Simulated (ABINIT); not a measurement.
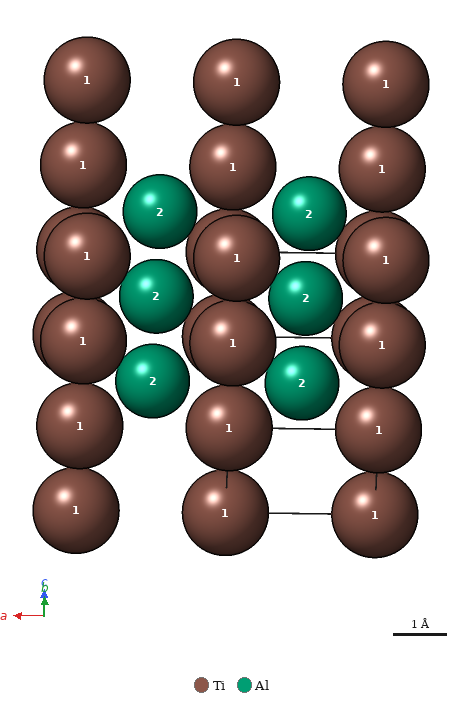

*The input geometry (spheres-only view of the cell of the calculation, repeated 2 × 3 × 1, seen at an oblique angle; atoms are numbered from 1 in the order of the input). An atom can appear more than once, as a periodic image.*

## Geometry relaxation of TiAl (part 1 of 3)

System: TiAl (P4/mmm, 2 atoms in the cell).
Method: Kohn-Sham DFT of a periodic cell, PBEsol, PseudoDojo NC SR PBEsol v0.4.1 standard, no spin polarisation (ABINIT 10.8.3).

The structure derives from an entry of the Crystallography Open Database.

## Input file
```
pp_dirpath "./"
pseudos "Ti.upf, Al.upf"

acell 2.8373 2.8373 4.0591 Angstrom
rprim
     1.0000000000     0.0000000000     0.0000000000
     0.0000000000     1.0000000000     0.0000000000
     0.0000000000     0.0000000000     1.0000000000
ntypat 2
znucl 22 13
natom 2
typat 1 2
chkprim 0
chksymtnons 0
tolsym 1.0e-6
xred
            0.0            0.0            0.0
            1/2            1/2            1/2

ecut 42.0
ecutsm 0.5

kptopt 1
ngkpt 7 7 5
nshiftk 1
shiftk 0.0 0.0 0.0

ixc -116133

nband 12
occopt 3
tsmear 0.00183747

nstep 80
tolvrs 1.0e-12

iomode 3
prteig 0
prtebands 0
prtwf 0
prtden 0

ionmov 2
optcell 2
ntime 50
tolmxf 2.0e-5
dilatmx 1.08
```

Command:
```bash
mpirun --bind-to none -np 4 abinit run.abi > log 2>&1
```

## The program's output
```
.Version 10.8.3 of ABINIT
 Symmetries : space group P4/m m m (#123); Bravais tP (primitive tetrag.)
================================================================================
 Values of the parameters that define the memory need of the present run
     intxc =       0    ionmov =       2      iscf =       7    lmnmax =       6
     lnmax =       6     mgfft =      50  mpssoang =       3    mqgrid =    3001
     natom =       2  nloc_mem =       1    nspden =       1   nspinor =       1
    nsppol =       1      nsym =      16    n1xccc =    2501    ntypat =       2
    occopt =       3   xclevel =       2
       mpw =        3640          nfft =       64800          nkpt =          30
================================================================================
================================================================================

--------------------------------------------------------------------------------
------------- Echo of variables that govern the present computation ------------
--------------------------------------------------------------------------------
 -outvars: echo values of preprocessed input variables --------
            acell      5.3617199370E+00  5.3617199370E+00  7.6705873177E+00 Bohr
              amu      4.78800000E+01  2.69815390E+01
          chkprim           0
      chksymtnons           0
          dilatmx      1.08000000E+00
             ecut      4.20000000E+01 Hartree
           ecutsm      5.00000000E-01 Hartree
           ionmov           2
              ixc     -116133
         kptrlatt        7    0    0      0    7    0      0    0    5
          kptrlen      3.75320396E+01
            natom           2
            nband          12
            ngfft          36      36      50
             nkpt          30
            nstep          80
             nsym          16
            ntime          50
           ntypat           2
           occopt           3
          optcell           2
           prtden           0
        prtebands           0
           prteig           0
            prtwf           0
          spgroup         123
           tolmxf      2.00000000E-05
           tolsym      1.00000000E-06
           tolvrs      1.00000000E-12
           tsmear      1.83747000E-03 Hartree
            typat      1  2
           xangst      0.0000000000E+00  0.0000000000E+00  0.0000000000E+00
                       1.4186500000E+00  1.4186500000E+00  2.0295500000E+00
            xcart      0.0000000000E+00  0.0000000000E+00  0.0000000000E+00
                       2.6808599685E+00  2.6808599685E+00  3.8352936588E+00
             xred      0.0000000000E+00  0.0000000000E+00  0.0000000000E+00
                       5.0000000000E-01  5.0000000000E-01  5.0000000000E-01
            znucl       22.00000   13.00000

================================================================================

 chkinp: Checking input parameters for consistency.

================================================================================
== DATASET  1 ==================================================================

--- !DatasetInfo
iteration_state: {dtset: 1, }
dimensions: {natom: 2, nkpt: 30, mband: 12, nsppol: 1, nspinor: 1, nspden: 1, mpw: 3640, }
cutoff_energies: {ecut:  42.0, pawecutdg:  -1.0, }
electrons: {nelect:   1.50000000E+01, charge:   0.00000000E+00, occopt:   3.00000000E+00, tsmear:   1.83747000E-03, }
meta: {optdriver: 0, ionmov: 2, optcell: 2, iscf: 7, paral_kgb: 0, }
...

 Real(R)+Recip(G) space primitive vectors, cartesian coordinates (Bohr,Bohr^-1):
 R(1)=  5.3617199  0.0000000  0.0000000  G(1)=  0.1865073  0.0000000  0.0000000
 R(2)=  0.0000000  5.3617199  0.0000000  G(2)=  0.0000000  0.1865073  0.0000000
 R(3)=  0.0000000  0.0000000  7.6705873  G(3)=  0.0000000  0.0000000  0.1303681
 Unit cell volume ucvol=  2.2051436E+02 bohr^3
 Angles (23,13,12)=  9.00000000E+01  9.00000000E+01  9.00000000E+01 degrees

 getcut: wavevector=  0.0000  0.0000  0.0000  ngfft=  36  36  50
         ecut(hartree)=     48.989   => boxcut(ratio)=   2.06884

--- Pseudopotential description ------------------------------------------------
- pspini: atom type   1  psp file is ./Ti.upf
  22.00000  12.00000  180301                  znucl, zion, pspdat
12 -116133 2 -1 1586                          pspcod,pspxc,lmax,lloc,mmax
     nproj     2     2     2

- pspini: atom type   2  psp file is ./Al.upf
  13.00000   3.00000  180301                  znucl, zion, pspdat
12 -116133 2 -1 1876                          pspcod,pspxc,lmax,lloc,mmax
     nproj     2     2     2

   2.31814420E+02                                ecore*ucvol(ha*bohr**3)
--------------------------------------------------------------------------------

================================================================================

=== [ionmov= 2] Broyden-Fletcher-Goldfarb-Shanno method (forces)
================================================================================

--- Iteration: ( 1/50) Internal Cycle: (1/1)
--------------------------------------------------------------------------------

---SELF-CONSISTENT-FIELD CONVERGENCE--------------------------------------------

--- !BeginCycle
iteration_state: {dtset: 1, itime: 1, icycle: 1, }
solver: {iscf: 7, nstep: 80, nline: 4, wfoptalg: 0, }
tolerances: {tolvrs: 1.00E-12, }
...

     iter   Etot(hartree)      deltaE(h)  residm     vres2
 ETOT  1  -61.566845957365    -6.157E+01 1.700E-01 9.853E+01
 ETOT  2  -61.550763714834     1.608E-02 2.047E-01 8.173E+02
 ETOT  3  -61.646584603743    -9.582E-02 2.060E-02 3.673E+01
 ETOT  4  -61.650825731834    -4.241E-03 9.329E-03 6.408E-02
 ETOT  5  -61.650844009541    -1.828E-05 3.040E-03 2.591E-02
 ETOT  6  -61.650847270263    -3.261E-06 1.514E-03 2.201E-04
 ETOT  7  -61.650847316407    -4.614E-08 1.629E-03 8.804E-05
 ETOT  8  -61.650847327509    -1.110E-08 6.310E-04 4.547E-08
 ETOT  9  -61.650847327614    -1.052E-10 6.013E-04 1.321E-08
 ETOT 10  -61.650847327622    -7.994E-12 2.234E-04 8.742E-10
 ETOT 11  -61.650847327626    -4.661E-12 2.566E-04 2.791E-11
 ETOT 12  -61.650847327625     1.556E-12 1.287E-04 5.605E-12
 ETOT 13  -61.650847327627    -2.352E-12 1.460E-04 3.212E-13

 At SCF step   13       vres2   =  3.21E-13 < tolvrs=  1.00E-12 =>converged.

 Cartesian components of stress tensor (hartree/bohr^3)
  sigma(1 1)=  1.34085367E-04  sigma(3 2)=  0.00000000E+00
  sigma(2 2)=  1.34085367E-04  sigma(3 1)=  0.00000000E+00
  sigma(3 3)=  1.35344658E-04  sigma(2 1)=  0.00000000E+00

--- !ResultsGS
iteration_state: {dtset: 1, itime: 1, icycle: 1, }
comment   : Summary of ground state results
lattice_vectors:
- [  5.3617199,   0.0000000,   0.0000000, ]
- [  0.0000000,   5.3617199,   0.0000000, ]
- [  0.0000000,   0.0000000,   7.6705873, ]
lattice_lengths: [   5.36172,    5.36172,    7.67059, ]
lattice_angles: [ 90.000,  90.000,  90.000, ] # degrees, (23, 13, 12)
lattice_volume:   2.2051436E+02
convergence: {deltae: -2.352E-12, res2:  3.212E-13, residm:  1.460E-04, diffor: null, }
etotal    :  -6.16508473E+01
entropy   :   0.00000000E+00
fermie    :   3.25576599E-01
cartesian_stress_tensor: # hartree/bohr^3
- [  1.34085367E-04,   0.00000000E+00,   0.00000000E+00, ]
- [  0.00000000E+00,   1.34085367E-04,   0.00000000E+00, ]
- [  0.00000000E+00,   0.00000000E+00,   1.35344658E-04, ]
pressure_GPa:  -3.9573E+00
xred      :
- [  0.0000E+00,   0.0000E+00,   0.0000E+00, Ti]
- [  5.0000E-01,   5.0000E-01,   5.0000E-01, Al]
cartesian_forces: # hartree/bohr
- [ -0.00000000E+00,  -0.00000000E+00,  -0.00000000E+00, ]
- [ -0.00000000E+00,  -0.00000000E+00,  -0.00000000E+00, ]
force_length_stats: {min:   0.00000000E+00, max:   0.00000000E+00, mean:   0.00000000E+00, }
...

 Integrated electronic density in atomic spheres:
 ------------------------------------------------
 Atom  Sphere_radius  Integrated_density
    1        2.00000          9.53115635
    2        2.00000          0.93148504

---OUTPUT-----------------------------------------------------------------------

 Cartesian coordinates (xcart) [bohr]
  0.00000000000000E+00  0.00000000000000E+00  0.00000000000000E+00
  2.68085996851908E+00  2.68085996851908E+00  3.83529365883614E+00
 Reduced coordinates (xred)
  0.00000000000000E+00  0.00000000000000E+00  0.00000000000000E+00
  5.00000000000000E-01  5.00000000000000E-01  5.00000000000000E-01
 Cartesian forces (fcart) [Ha/bohr]; max,rms= 0.00000E+00 0.00000E+00 (free atoms)
 -0.00000000000000E+00 -0.00000000000000E+00 -0.00000000000000E+00
 -0.00000000000000E+00 -0.00000000000000E+00 -0.00000000000000E+00
 Gradient of E wrt nuclear positions in reduced coordinates (gred)
  0.00000000000000E+00  0.00000000000000E+00  0.00000000000000E+00
  0.00000000000000E+00  0.00000000000000E+00  0.00000000000000E+00
 Scale of Primitive Cell (acell) [bohr]
  5.36171993703815E+00  5.36171993703815E+00  7.67058731767228E+00
 Real space primitive translations (rprimd) [bohr]
  5.36171993703815E+00  0.00000000000000E+00  0.00000000000000E+00
  0.00000000000000E+00  5.36171993703815E+00  0.00000000000000E+00
  0.00000000000000E+00  0.00000000000000E+00  7.67058731767228E+00
 Unitary Cell Volume (ucvol) [Bohr^3]=  2.20514356272729E+02
 Angles (23,13,12)= [degrees]
  9.00000000000000E+01  9.00000000000000E+01  9.00000000000000E+01
 Lengths [Bohr]
  5.36171993703815E+00  5.36171993703815E+00  7.67058731767228E+00
 Stress tensor in cartesian coordinates (strten) [Ha/bohr^3]
  1.34085367221048E-04  0.00000000000000E+00  0.00000000000000E+00
  0.00000000000000E+00  1.34085367221048E-04  0.00000000000000E+00
  0.00000000000000E+00  0.00000000000000E+00  1.35344658068803E-04
 Total energy (etotal) [Ha]= -6.16508473276273E+01

--- Iteration: ( 2/50) Internal Cycle: (1/1)
--------------------------------------------------------------------------------

---SELF-CONSISTENT-FIELD CONVERGENCE--------------------------------------------

--- !BeginCycle
iteration_state: {dtset: 1, itime: 2, icycle: 1, }
solver: {iscf: 7, nstep: 80, nline: 4, wfoptalg: 0, }
tolerances: {tolvrs: 1.00E-12, }
...

     iter   Etot(hartree)      deltaE(h)  residm     vres2
 ETOT  1  -61.626459463433    -6.163E+01 5.585E+00 2.210E+02
 ETOT  2  -61.599903905720     2.656E-02 5.291E-01 4.403E+02
 ETOT  3  -61.651020686575    -5.112E-02 1.612E-02 7.634E-01
 ETOT  4  -61.651130361214    -1.097E-04 7.428E-01 9.755E-02
 ETOT  5  -61.651145279594    -1.492E-05 8.524E-02 1.022E-02
 ETOT  6  -61.651146522328    -1.243E-06 1.131E-01 6.432E-04
 ETOT  7  -61.651146600493    -7.817E-08 1.943E-02 6.931E-06
 ETOT  8  -61.651146601524    -1.031E-09 1.535E-02 3.177E-07
 ETOT  9  -61.651146601582    -5.793E-11 4.020E-03 9.088E-10
 ETOT 10  -61.651146601582    -2.274E-13 2.915E-03 5.636E-12
 ETOT 11  -61.651146601583    -8.527E-13 9.369E-04 5.040E-13

 At SCF step   11       vres2   =  5.04E-13 < tolvrs=  1.00E-12 =>converged.

 Cartesian components of stress tensor (hartree/bohr^3)
  sigma(1 1)=  8.98163879E-05  sigma(3 2)=  0.00000000E+00
  sigma(2 2)=  8.98163879E-05  sigma(3 1)=  0.00000000E+00
  sigma(3 3)=  9.08638959E-05  sigma(2 1)=  0.00000000E+00
```
